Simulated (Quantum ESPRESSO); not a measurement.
# The band structure of GaP

GaP (space group R3̄m, No. 166), a = 3.768 Å and c = 19.129 Å. These bands were calculated in Quantum ESPRESSO with the PBEsol functional (a plane-wave cutoff of 612 eV and 6 × 6 × 6 k-points). Dots are the computed points. Zero is the top of the valence band.

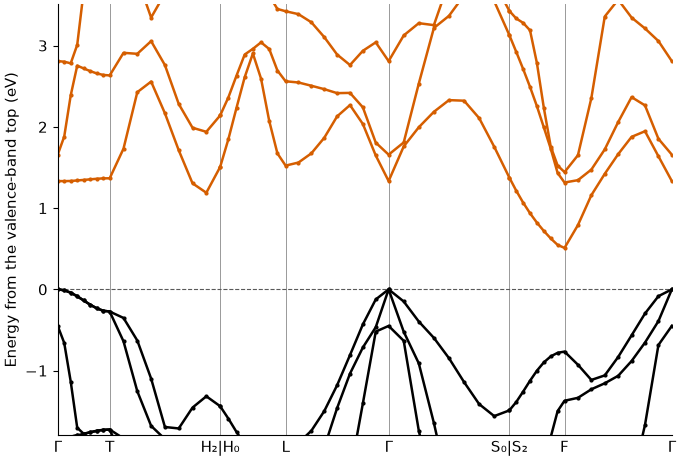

On the lines shown, the highest filled state is at Γ, the lowest empty one at F. The gap between them is 0.51 eV and indirect; the smallest vertical gap is 1.28 eV, at F. Gaps from PBEsol tend to fall short of measured ones, often by a third or more. This is not the usual form of GaP, which has the space group F4̄3m.

| point | highest filled (eV) | lowest empty (eV) | difference (eV) |
| --- | --- | --- | --- |
| Γ | 0.00 | 1.33 | 1.33 |
| T | −0.27 | 1.37 | 1.64 |
| H₂ | −1.44 | 1.51 | 2.94 |
| H₀ | −1.44 | 1.51 | 2.94 |
| L | −1.94 | 1.52 | 3.46 |
| S₀ | −1.49 | 1.38 | 2.87 |
| S₂ | −1.49 | 1.38 | 2.87 |
| F | −0.77 | 0.51 | 1.28 |

Some of these levels lie outside the frame of the plot.

Measured cost: 44 s on 4 MPI ranks of Arm Neoverse V2, shared host (Quantum ESPRESSO's pw.x, bands at fixed density, PBEsol, GaP, 4 atoms, cutoff 45 Ry). The earlier runs whose files it reads are not counted.

[This study's Quantum ESPRESSO runs used version 7.5.]
